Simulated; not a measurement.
**Molecular dynamics, with input and output: ZrBrCl₂F (part 1 of 2)**

- system: ZrBrCl₂F
- method: RKS r2SCAN-d3bjatm/def2-SVP

The geometry comes from this level: PBE0-D4/def2-TZVP. Figures and captions count atoms from 1; the log counts them from 0 in places.

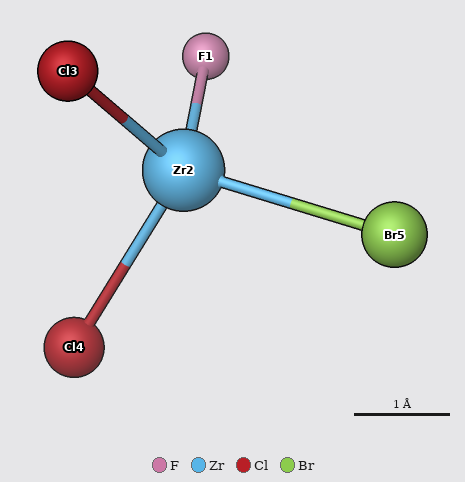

**Figure 1.** The input geometry (ball-and-stick view, seen at a tilt; atoms are numbered from 1 in the order of the input). Sticks mark near contacts.

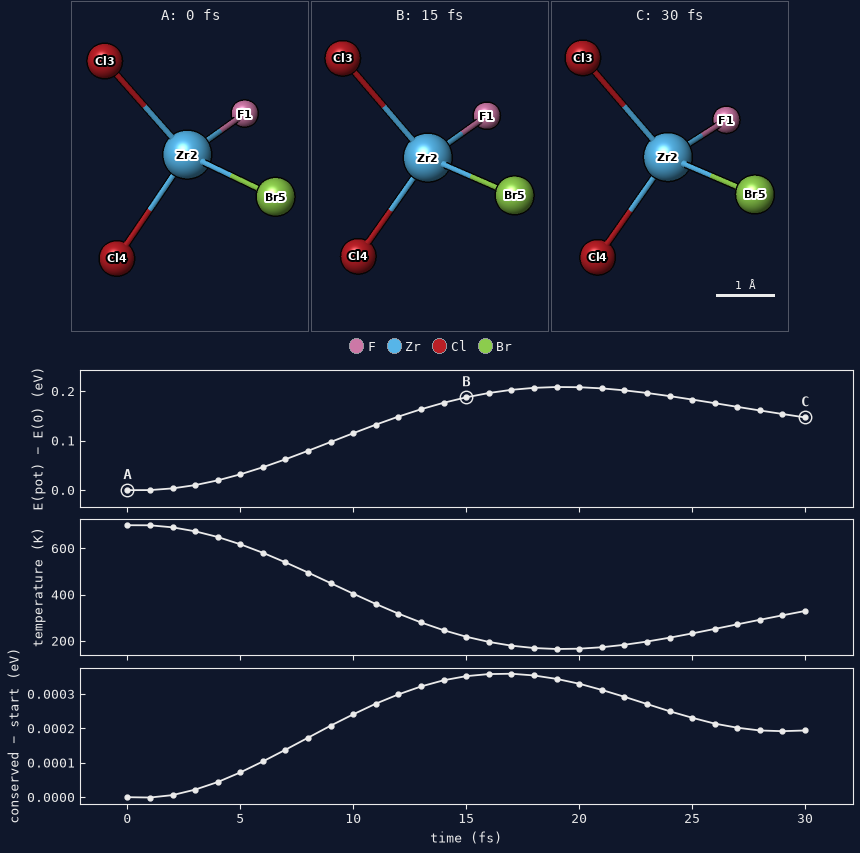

**Figure 2.** Frames of the molecular dynamics (ball-and-stick, seen at a tilt) above the curves, on which the letters mark them. The trajectory kept here has 31 frames over 30 fs. The temperature starts at 700 K, ranges from 165 to 700 K and averages 222 K over the second half. The potential energy ends 0.147 eV above its first value. The conserved quantity stays within 0.00036 eV. After an unweighted best fit of the last frame on the first, the root-mean-square displacement is 0.08 Å.

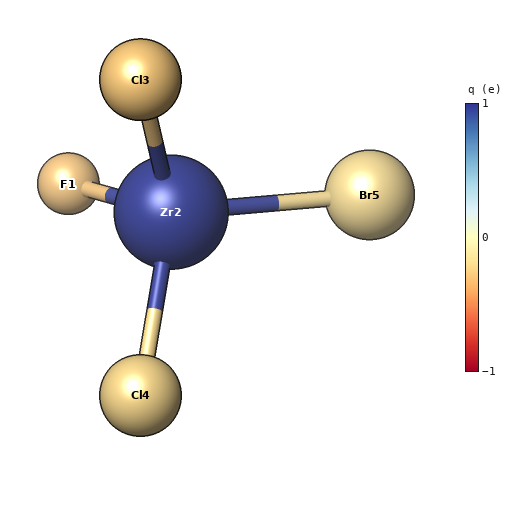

**Figure 3.** Mulliken charges, as the colour of each atom (ball-and-stick view, seen at a tilt; atoms are numbered from 1 in the order of the input). By element: F −0.29, Zr +0.97, Cl −0.27 to −0.22 and Br −0.19 e.

The input and output of the run follow.

Input file
```yaml
crystal:
  periodic: [false, false, false]
  atoms:
    - {symbol: F, position_ang: [-0.349398, -0.370988, 1.893287]}
    - {symbol: Zr, position_ang: [-0.007512, -0.057750, 0.075228]}
    - {symbol: Cl, position_ang: [1.962549, -1.130002, -0.521407]}
    - {symbol: Cl, position_ang: [-1.768205, -0.896884, -1.182807]}
    - {symbol: Br, position_ang: [0.212467, 2.381925, -0.305701]}
basis:
  gaussian: {orbitals: def2-SVP}
hamiltonian: {xc: {name: r2SCAN}, dispersion: d3bjatm}
md: {timestep: 1 fs, n_steps: 30, ensemble: nvt_nose_hoover, temperature: 700, initial_velocities: maxwell_boltzmann, seed: 276}
```

Command:
```bash
dft run in.yaml --threads 4 --pin off --events-out ev --progress --plain --max-ram 10444MiB
```

The program's output
```
Functional definition: r2SCAN
  name "r2SCAN"
  cite "Furness, Kaplan, Ning, Perdew & Sun, J. Phys. Chem. Lett. 11, 8208 (2020) doi:10.1021/acs.jpclett.0c02405"
  cite "Furness, Kaplan, Ning, Perdew & Sun, J. Phys. Chem. Lett. 11, 9248 (2020) doi:10.1021/acs.jpclett.0c03077"
  parent r2scan
  parameter k0 = 0.174
  parameter k1 = 0.065
  parameter a1 = 4.9479
  exchange = r2scan_x(k0 = k0, k1 = k1, a1 = a1)
  correlation = r2scan_c
1161 factors; their error is unknown
mean field evaluation 1: about -99075.3075 eV, gradient 3.6e1 eV
mean field evaluation 2: about -99049.1133 eV, gradient 1.3e2 eV
mean field evaluation 4: about -99077.4335 eV, gradient 5.6e0 eV
mean field evaluation 8: about -99077.5136 eV, gradient 2.0e-1 eV
mean field evaluation 16: about -99077.4255 eV, gradient 3.1e-5 eV
mean field -99077.42550808 eV, -3641.0282303308 hartree, gradient 3.1e-5 eV, S^2 0.000000; 0 other end points of the search recorded, 0 dependent functions left out
the calculation of the forces begins
reference -99077.42553757 eV, -3641.0282314147 hartree; 45, 45 occupied and 68, 68 virtual orbitals, 1161 factors
md step     0: t =     0.00 fs  T =   700.0 K  F+E_penalty+E_count = -99077.47669341 eV  E_kin = 0.271446 eV  conserved = -99077.20524741 eV  (30 SCF iters)
these checks for a lower state are left out or cut short: starts, cluster_reference, orbital_swaps, neighbouring_geometries, increment
1161 factors; their error is unknown
mean field -99077.42537133 eV, -3641.0282253054 hartree, gradient 2.2e-5 eV, S^2 0.000000; 0 other end points of the search recorded, 0 dependent functions left out
the calculation of the forces begins
reference -99077.42540084 eV, -3641.0282263900 hartree; 45, 45 occupied and 68, 68 virtual orbitals, 1161 factors
md step     1: t =     1.00 fs  T =   699.7 K  F+E_penalty+E_count = -99077.47655866 eV  E_kin = 0.271311 eV  conserved = -99077.20524816 eV  (32 SCF iters)
[... from here on the SCF iterations and repeated set-up lines of each step are left out, up to the last step ...]
md step     2: t =     2.00 fs  T =   690.8 K  F+E_penalty+E_count = -99077.47312035 eV  E_kin = 0.267880 eV  conserved = -99077.20524083 eV  (32 SCF iters)
md step     3: t =     3.00 fs  T =   673.7 K  F+E_penalty+E_count = -99077.46648895 eV  E_kin = 0.261265 eV  conserved = -99077.20522536 eV  (32 SCF iters)
md step     4: t =     4.00 fs  T =   649.1 K  F+E_penalty+E_count = -99077.45690049 eV  E_kin = 0.251702 eV  conserved = -99077.20520272 eV  (32 SCF iters)
md step     5: t =     5.00 fs  T =   617.7 K  F+E_penalty+E_count = -99077.44470146 eV  E_kin = 0.239536 eV  conserved = -99077.20517514 eV  (32 SCF iters)
md step     6: t =     6.00 fs  T =   580.8 K  F+E_penalty+E_count = -99077.43032535 eV  E_kin = 0.225204 eV  conserved = -99077.20514288 eV  (32 SCF iters)
md step     7: t =     7.00 fs  T =   539.5 K  F+E_penalty+E_count = -99077.41427319 eV  E_kin = 0.209204 eV  conserved = -99077.20510857 eV  (32 SCF iters)
md step     8: t =     8.00 fs  T =   495.3 K  F+E_penalty+E_count = -99077.39708578 eV  E_kin = 0.192078 eV  conserved = -99077.20507384 eV  (32 SCF iters)
md step     9: t =     9.00 fs  T =   449.7 K  F+E_penalty+E_count = -99077.37931996 eV  E_kin = 0.174381 eV  conserved = -99077.20503891 eV  (32 SCF iters)
md step    10: t =    10.00 fs  T =   404.0 K  F+E_penalty+E_count = -99077.36152999 eV  E_kin = 0.156668 eV  conserved = -99077.20500554 eV  (33 SCF iters)
md step    11: t =    11.00 fs  T =   359.6 K  F+E_penalty+E_count = -99077.34424579 eV  E_kin = 0.139465 eV  conserved = -99077.20497478 eV  (33 SCF iters)
md step    12: t =    12.00 fs  T =   317.9 K  F+E_penalty+E_count = -99077.32795581 eV  E_kin = 0.123260 eV  conserved = -99077.20494766 eV  (33 SCF iters)
md step    13: t =    13.00 fs  T =   279.8 K  F+E_penalty+E_count = -99077.31309131 eV  E_kin = 0.108482 eV  conserved = -99077.20492504 eV  (33 SCF iters)
md step    14: t =    14.00 fs  T =   246.2 K  F+E_penalty+E_count = -99077.30001302 eV  E_kin = 0.095490 eV  conserved = -99077.20490743 eV  (33 SCF iters)
md step    15: t =    15.00 fs  T =   218.1 K  F+E_penalty+E_count = -99077.28900137 eV  E_kin = 0.084562 eV  conserved = -99077.20489531 eV  (33 SCF iters)
md step    16: t =    16.00 fs  T =   195.7 K  F+E_penalty+E_count = -99077.28024937 eV  E_kin = 0.075892 eV  conserved = -99077.20488893 eV  (33 SCF iters)
md step    17: t =    17.00 fs  T =   179.4 K  F+E_penalty+E_count = -99077.27385928 eV  E_kin = 0.069582 eV  conserved = -99077.20488826 eV  (33 SCF iters)
md step    18: t =    18.00 fs  T =   169.3 K  F+E_penalty+E_count = -99077.26984272 eV  E_kin = 0.065644 eV  conserved = -99077.20489309 eV  (30 SCF iters)
md step    19: t =    19.00 fs  T =   165.1 K  F+E_penalty+E_count = -99077.26812433 eV  E_kin = 0.064006 eV  conserved = -99077.20490296 eV  (32 SCF iters)
md step    20: t =    20.00 fs  T =   166.4 K  F+E_penalty+E_count = -99077.26854905 eV  E_kin = 0.064516 eV  conserved = -99077.20491721 eV  (33 SCF iters)
md step    21: t =    21.00 fs  T =   172.7 K  F+E_penalty+E_count = -99077.27089302 eV  E_kin = 0.066954 eV  conserved = -99077.20493493 eV  (33 SCF iters)
md step    22: t =    22.00 fs  T =   183.2 K  F+E_penalty+E_count = -99077.27487792 eV  E_kin = 0.071047 eV  conserved = -99077.20495497 eV  (33 SCF iters)
md step    23: t =    23.00 fs  T =   197.2 K  F+E_penalty+E_count = -99077.28018859 eV  E_kin = 0.076485 eV  conserved = -99077.20497615 eV  (33 SCF iters)
md step    24: t =    24.00 fs  T =   213.9 K  F+E_penalty+E_count = -99077.28649267 eV  E_kin = 0.082940 eV  conserved = -99077.20499708 eV  (33 SCF iters)
md step    25: t =    25.00 fs  T =   232.3 K  F+E_penalty+E_count = -99077.29346214 eV  E_kin = 0.090090 eV  conserved = -99077.20501638 eV  (33 SCF iters)
md step    26: t =    26.00 fs  T =   251.8 K  F+E_penalty+E_count = -99077.30079477 eV  E_kin = 0.097635 eV  conserved = -99077.20503275 eV  (33 SCF iters)
md step    27: t =    27.00 fs  T =   271.6 K  F+E_penalty+E_count = -99077.30823425 eV  E_kin = 0.105324 eV  conserved = -99077.20504506 eV  (33 SCF iters)
md step    28: t =    28.00 fs  T =   291.3 K  F+E_penalty+E_count = -99077.31558700 eV  E_kin = 0.112964 eV  conserved = -99077.20505269 eV  (33 SCF iters)
md step    29: t =    29.00 fs  T =   310.6 K  F+E_penalty+E_count = -99077.32273309 eV  E_kin = 0.120438 eV  conserved = -99077.20505523 eV  (33 SCF iters)
these checks for a lower state are left out or cut short: starts, cluster_reference, orbital_swaps, neighbouring_geometries, increment
1161 factors; their error is unknown
mean field -99077.27851136 eV, -3641.0228283012 hartree, gradient 2.5e-5 eV, S^2 0.000000; 0 other end points of the search recorded, 0 dependent functions left out
the calculation of the forces begins
reference -99077.27854074 eV, -3641.0228293806 hartree; 45, 45 occupied and 68, 68 virtual orbitals, 1161 factors
1161 factors; their error is unknown
mean field evaluation 256: about -99077.3696 eV, gradient 3.6e-2 eV
mean field -99077.27851136 eV, -3641.0228283012 hartree, gradient 2.4e-5 eV, S^2 0.000000; 1 other end points of the search recorded, 0 dependent functions left out
the calculation of the forces begins
reference -99077.27854074 eV, -3641.0228293806 hartree; 45, 45 occupied and 68, 68 virtual orbitals, 1161 factors
md step    30: t =    30.00 fs  T =   329.3 K  F+E_penalty+E_count = -99077.32963066 eV  E_kin = 0.127704 eV  conserved = -99077.20505304 eV  (30 SCF iters)
Total energy: -99077.32966003 eV, -3641.0247079801 hartree
Atom 0 at    -0.422141    -0.291856     1.839708 Å, force    -0.113224    -0.102203     0.782220 eV/Å
Atom 1 at    -0.026165    -0.017348     0.044342 Å, force     1.366883    -1.827001    -0.419428 eV/Å
Atom 2 at     2.041834    -1.139428    -0.542038 Å, force    -0.897760     0.489821     0.269679 eV/Å
Atom 3 at    -1.785408    -0.930734    -1.127819 Å, force    -0.452148    -0.131987    -0.364653 eV/Å
Atom 4 at     0.223515     2.336185    -0.272943 Å, force     0.096250     1.571369    -0.267817 eV/Å
Dipole moment:    -0.100332     0.173912     0.001083 e Å
```

Trajectory as extended XYZ (Å, eV, eV/Å), 31 frames, from step=0 to step=30
```
5
Properties=species:S:1:pos:R:3:forces:R:3 step=0 time_fs=0.0 energy=-99077.47669 temperature=700.0
F    -0.3494   -0.3710    1.8933   -0.0551  -0.0505   0.2930
Zr   -0.0075   -0.0578    0.0752    0.0271   0.1456  -0.1013
Cl    1.9625   -1.1300   -0.5214    0.2108  -0.1163  -0.0553
Cl   -1.7682   -0.8969   -1.1828   -0.1915  -0.0912  -0.1266
Br    0.2125    2.3819   -0.3057    0.0088   0.1123  -0.0099
5
Properties=species:S:1:pos:R:3:forces:R:3 step=1 time_fs=1.0 energy=-99077.47656 temperature=699.7
F    -0.3526   -0.3694    1.8963   -0.0265  -0.0172   0.1202
Zr   -0.0099   -0.0548    0.0723    0.1808  -0.0008   0.1221
Cl    1.9674   -1.1316   -0.5226    0.1034  -0.0567  -0.0284
Cl   -1.7658   -0.8968   -1.1788   -0.2689  -0.1214  -0.1857
Br    0.2127    2.3788   -0.3043    0.0112   0.1961  -0.0282
5
Properties=species:S:1:pos:R:3:forces:R:3 step=2 time_fs=2.0 energy=-99077.47312 temperature=690.8
F    -0.3558   -0.3678    1.8993    0.0016   0.0154  -0.0489
Zr   -0.0123   -0.0518    0.0694    0.3322  -0.1462   0.3430
Cl    1.9723   -1.1331   -0.5239   -0.0010   0.0014  -0.0026
Cl   -1.7634   -0.8967   -1.1748   -0.3468  -0.1522  -0.2448
Br    0.2130    2.3756   -0.3029    0.0140   0.2816  -0.0466
5
Properties=species:S:1:pos:R:3:forces:R:3 step=3 time_fs=3.0 energy=-99077.46649 temperature=673.7
F    -0.3591   -0.3661    1.9023    0.0286   0.0469  -0.2114
Zr   -0.0147   -0.0488    0.0665    0.4807  -0.2898   0.5582
Cl    1.9772   -1.1347   -0.5251   -0.1019   0.0575   0.0219
Cl   -1.7612   -0.8966   -1.1709   -0.4244  -0.1833  -0.3036
Br    0.2133    2.3725   -0.3016    0.0170   0.3687  -0.0651
5
Properties=species:S:1:pos:R:3:forces:R:3 step=4 time_fs=4.0 energy=-99077.45690 temperature=649.1
F    -0.3623   -0.3645    1.9052    0.0542   0.0767  -0.3648
Zr   -0.0170   -0.0458    0.0637    0.6253  -0.4308   0.7645
Cl    1.9821   -1.1363   -0.5263   -0.1987   0.1115   0.0451
Cl   -1.7590   -0.8966   -1.1671   -0.5013  -0.2144  -0.3614
Br    0.2136    2.3695   -0.3002    0.0205   0.4569  -0.0834
5
Properties=species:S:1:pos:R:3:forces:R:3 step=5 time_fs=5.0 energy=-99077.44470 temperature=617.7
F    -0.3654   -0.3628    1.9079    0.0780   0.1046  -0.5071
Zr   -0.0192   -0.0429    0.0610    0.7651  -0.5684   0.9593
Cl    1.9869   -1.1378   -0.5275   -0.2908   0.1630   0.0670
Cl   -1.7570   -0.8967   -1.1634   -0.5764  -0.2451  -0.4177
Br    0.2139    2.3665   -0.2988    0.0242   0.5459  -0.1015
```

The run behind this (5 atoms in its input) needed 58 s of wall time on 4 threads of Intel Xeon Platinum 8581C. The host was shared, so the time is rough. The program was a development build.
